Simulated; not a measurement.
# Se_P in BP (F-43m), charge +1, part 2 of 2

How does the lattice of BP (F-43m) respond to Se_P at charge +1, and which states lie at the filling edge? The model is a cell of 54 host atoms with 1 P taken out and 1 Se put in.

Plane-wave PAW DFT, r2SCAN; relaxation and single points of a defect supercell at fixed charge in a uniform background.

So far: The structure; Relaxation, r2SCAN.

### 3. Single point

Level of this step: plane-wave PAW DFT, r2SCAN; single point of a charged defect supercell on the structure relaxed with r2SCAN; PAW set soft_1.

This run also reports how far each state near the gap is spread.

qp1.point/input.yaml

```yaml
crystal:
  checkpoint: "../qp1.relax.run"
  host: checkpoint
total_charge: 1
basis:
  ecutwfc: 500
  xc_grid: 2
hamiltonian:
  xc: r2scan
  pseudopotentials: { kind: paw, paw: { folder: soft_1 } }
kpoints:
  mp_grid: { grid: [2, 2, 2], shift: [0.5, 0.5, 0.5] }
scf:
  occupations: { method: fixed }
  max_iter: 60
output:
  forces: true
  eigenvalues: true
  charged_corrections:
    epsilon: 9.31
    static_epsilon: 9.42
    defect_position: [0.25, 0.583333, 0.583333]
  eigenstates: { localisation: true }
  populations: true
  band_densities: [{ bands: [v1, v1] }, { bands: [c1, c1] }]
  write_density: true
  write_potential: true
  volumetric_format: npy
checkpoint:
  read: "../qp1.relax.run"
  write: "../qp1.point.run"
  compress: false
  write_wavefunctions: false
  write_every: 100000
```

On the command line:

```console
$ dft run input.yaml --threads 4 --pin off --max-ram 7536MiB --backend cpu --events-out ev --progress --plain --runs-dir out
```

Numbers of over 12 decimals in the logs are rounded to 6 here.

The program printed:

```text
[...]
Warning: at least one further symmetry operation maps every atom of the structure, as the run holds it, onto an atom to within 2.50e-5 (fractional), and is not used: no operation is sought that the atoms, as the run holds them, miss by more than 2.00e-5, [...]
crystal.checkpoint: the structure is that of <dir>, a `relax` run, at its step 6: its result, under r2scan at a charge of 1 e; 54 atoms read, 0 with a starting moment; crystal.structure_sha256 for this input is
[...]
Crystal: 54 atoms, lattice volume = 630.129 Å³
Basis set: ecut = 500 eV, 16049 PW (Γ), exchange–correlation on 144×144×144 points (8 copies of the dense FFT grid, shifted against one another)
Bands: 167, of which v1, the nominal top of the filled ones, is band 113 counted from 1 (112 counted from 0)
Symmetry: 1 space group operations
[...]
k-points: 4 of 8 (time reversal used)
[...]
SCF iter   1: F=—  HF=-29477.929962 eV  |F-HF|=—  |Δ(HF+E_count)|=         —  Δρ=1.61e-6  dr2=1.69e-8  dr2_τ=2.79e-10  ethr=2.36e-11  ⟨swp⟩=3.0  Hψ=1581  notcnv=0
[...]
SCF iter   2: F=-29477.929962 eV  HF=-29477.929962 eV  |F-HF|=2.54e-9  |Δ(HF+E_count)|=   4.42e-9  Δρ=1.04e-6  dr2=6.87e-9  dr2_τ=1.09e-10  ethr=7.46e-12  ⟨swp⟩=8.0  Hψ=3315  notcnv=0
SCF 1 converged in 2 iterations: F = -29477.929962 eV  dr2 = 6.87e-9
[...]
SCF converged after 2 iterations
Free energy (F): -29477.929962 eV
[...]
Internal energy: -29477.929962 eV  (E = F + TS)
E sigma→0 (E₀):  -29477.929962 eV
Fermi energy:    9.117152 eV
[...]
--- Forces (eV/Å), atoms counted from 1 ---
  atom   1  B     -0.00062304     0.00005968    -0.00011325
  atom   2  P      0.00137023    -0.00043815    -0.00014797
  [... 3 atoms left out ...]
  atom   6  P      0.00159637    -0.00131135     0.00161520
  [... 3 atoms left out ...]
  atom  10  Se    -0.00249331     0.00248720     0.00001318
  [... 1 atom left out ...]
  atom  12  P     -0.00023043    -0.00138983    -0.00003988
  [... 4 atoms left out ...]
  atom  17  B     -0.00343557     0.00260669     0.00310022
  [... 4 atoms left out ...]
  atom  22  P      0.00220839    -0.00112694     0.00141729
  [... 3 atoms left out ...]
  atom  26  P      0.00050743     0.00059378     0.00084483
  [... 1 atom left out ...]
  atom  28  P      0.00003935    -0.00136112    -0.00078877
  atom  29  B      0.00001622    -0.00091289    -0.00048209
  [... 3 atoms left out ...]
  atom  33  B      0.00395956     0.00277276    -0.00421027
  [... 1 atom left out ...]
  atom  35  B     -0.00127725    -0.00213973    -0.00161095
  [... 19 atoms left out ...]
  max |Σ_I F_I| component: 1.78e-3 eV/Å
--- Charged-cell corrections in eV (Makov–Payne, q = +1.000 e, ε = 9.310 of the electrons, 9.420 with the ions) ---
[...]
E_corr1          = +0.260537  (monopole, q²α_M/2εL)
  F Makov-Payne    = n/a  (the rows are of the electrons' constant alone; dft place-levels tells what screens the charge)
[...]
--- Band table (eV) ---
[...]
[... further k-points left out ...]
--- Löwdin populations: 54 sites ---
  site symbol       q [e]
     0      B      3.6255
     1      P      4.2858
  [... 3 atoms left out ...]
     5      P      4.2876
  [... 3 atoms left out ...]
     9     Se     15.2012
  [... 1 atom left out ...]
    11      P      4.2874
  [... 4 atoms left out ...]
    16      B      3.5570
  [... 4 atoms left out ...]
    21      P      4.2876
  [... 3 atoms left out ...]
    25      P      4.2876
  [... 1 atom left out ...]
    27      P      4.2874
    28      B      3.5570
  [... 3 atoms left out ...]
    32      B      3.5569
  [... 1 atom left out ...]
    34      B      3.5571
  [... 19 atoms left out ...]
  spilling = 0.007681 (of n_electrons = 226.000000)
--- Band densities, each state counted as filled ---
  window                                       electrons  max residual (eV)  cut levels
  bands: [v1, v1]                               2.000000             2.0e-9           1
  bands: [c1, c1]                               2.000000             3.5e-5           0
```

Run time: 24 s. Hardware: 4 threads of Arm Neoverse V2, shared host; peak memory 2.7 GiB; 94 s of CPU time.

States next to the filling edge at the first k-point, on the run's own zero (eigenstates.tsv). The participation number counts the atoms that a state is spread over, of 54; bands count from 0.

```
spin  band  energy (eV)  occupation  participation  largest share on  share
both   107        7.818        2.00           46.6                B5   0.03
both   108        8.158        2.00           52.8               B15   0.02
both   109        8.158        2.00           52.8               B27   0.02
both   110        8.342        2.00           51.8                B9   0.03
both   111        9.117        2.00           52.5                B9   0.02
both   112        9.117        2.00           52.5                B9   0.02
both   113       11.008        0.00           42.9              Se10   0.05
both   114       11.181        0.00           52.5              Se10   0.03
both   115       11.181        0.00           52.5              Se10   0.03
both   116       11.385        0.00           43.9              Se10   0.06
both   117       11.526        0.00           49.9               B33   0.03
```

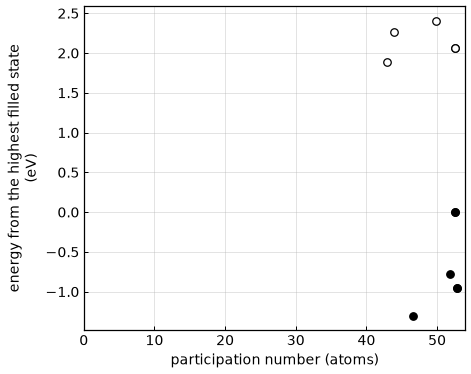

States next to the filling edge at the first k-point: energy against spread. Filled marks are occupied, open marks empty.

Under r2SCAN at the first k-point of a 2×2×2 shifted mesh, the highest filled state is spread over 53 of 54 atoms, and the lowest empty one, 1.89 eV above it, is spread over 43 of 54 atoms.

Löwdin populations of the atoms near the centre, and their excess over far atoms of the same element, which can also hold differences between inequivalent host sites (the log counts sites from 0):

```
atom  distance from the centre (Å)  electrons  excess
Se10                          0.00     15.201       -
 B29                          2.06      3.557  -0.067
 B33                          2.07      3.557  -0.067
 B35                          2.07      3.557  -0.067
 B17                          2.07      3.557  -0.067
 P22                          3.22      4.288   0.003
  P6                          3.22      4.288   0.003
 P28                          3.23      4.287   0.003
```

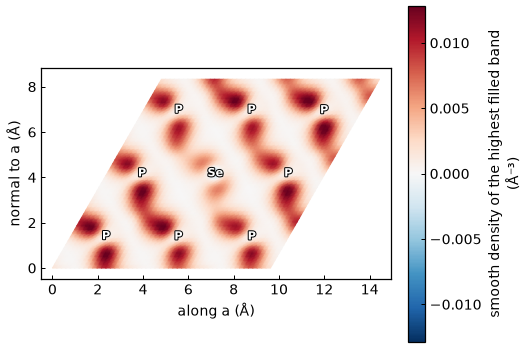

Smooth density of the highest filled band in the ac plane at fractional y = 0.583, through the centre, with atoms of P and Se within 0.45 Å of it.

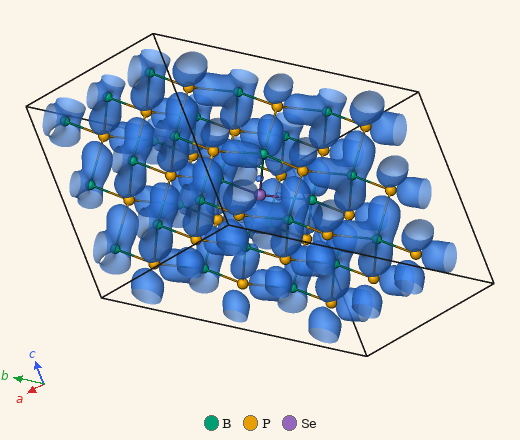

Surface of smooth density of the highest filled band = 0.0077 Å⁻³, which holds about 50 % of the integral of its size.

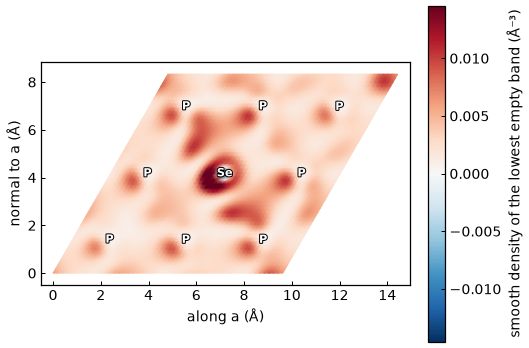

Smooth density of the lowest empty band in the ac plane at fractional y = 0.583, through the centre, with atoms of P and Se within 0.45 Å of it.

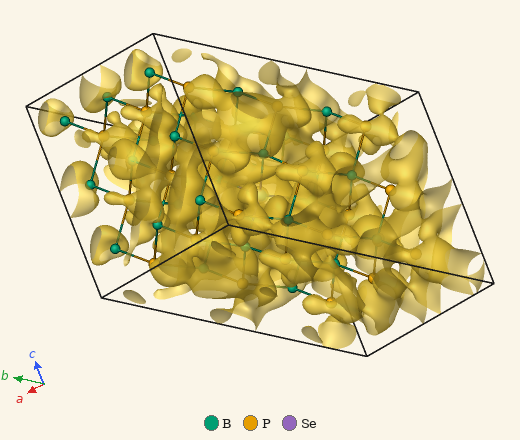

Surfaces of smooth density of the lowest empty band = ±0.0038 Å⁻³, which hold about 50 % of the integral of its size. The two colours are the two signs.

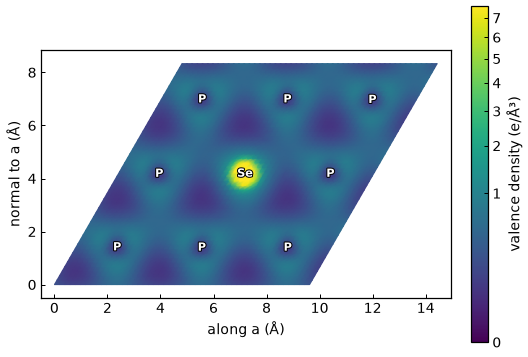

Valence density in the ac plane at fractional y = 0.583, through the centre, with atoms of P and Se within 0.45 Å of it. It is the smooth field of the valence electrons, not physical close to the nuclei. The colour scale is stretched toward low values.

From the caveats of place-levels on the r2SCAN run of this state at a 2×2×2 shifted mesh, each cut to its opening words:

- charge +1: it parts from the run at its places by a charge that spreads by about 2.7 Å along one vector (1.4 Å or more is wide), by its potential at epsilon 9.31, taken [...]
- charge +1: its alignment with the host at atomic sites is doubtful: the mean over the far sites moves by -0.0536 eV from their farther parts to their nearer, more than [...]

### 4. Summary of results

```yaml
charge: +1
total_moment: none, the run has no spin polarisation
energy_gained_in_the_first_finished_relaxation_of_this_state_as_set_up: 1.85 eV, from the randomly displaced start
largest_displacement_from_the_ideal_sites: 0.10 Å
neighbours_of_se10: B 2.07, B 2.07, B 2.07, B 2.07, P 3.23, P 3.23, P 3.23, P 3.23, P 3.23, P 3.23, P 3.23, P 3.23, P 3.23, P 3.23 Å
move_of_se10_off_its_site: 0.00 Å
highest_filled_state_at_the_first_k_point: spread over 53 of 54 atoms
lowest_empty_state_at_the_first_k_point: 1.89 eV above it, spread over 43 of 54 atoms
```

In words: At charge +1 the cell relaxes by 1.85 eV from its start (a figure that depends in part on that start) in its first finished relaxation; after the last one (r2SCAN) atoms stand up to 0.10 Å from the ideal sites; at the first k-point the highest filled state is spread over 53 of 54 atoms and the lowest empty one lies 1.89 eV above it. place-levels (r2SCAN) holds charge +1 at 0 μB, and puts (+1/0) at 1.38 eV above the valence top, with a gap of 1.41 eV. The energy fell by 1.851 eV from the randomly displaced start; against the sites as typed, B35 ends farthest off, by 0.10 Å, once the mean shift is taken out. Against a neutral run at the same places, place-levels reads the difference in charge as wide (2.72 Å where it is widest against the cell, wide from 1.36 Å); the carrier so read can be that of either run. Limits: r2SCAN makes the gap too small and tends to spread out bound carriers.

[Logs are printed without paths, hosts, clocks, repeated set-up lines and the standing remarks that a program may print on its own settings, such as how far it seeks lower states.]

[Hosts, paths, dates, database ids (printed as entryN), source tags and the programs' standing remarks are cut or masked in the printed files.]

[A defect's name tells the site on which it was built; relaxed atoms can leave that site.]

[For some hosts the program warned that the k-mesh of the response run may be too coarse for force constants and the static dielectric constant; such warnings are not shown here.]
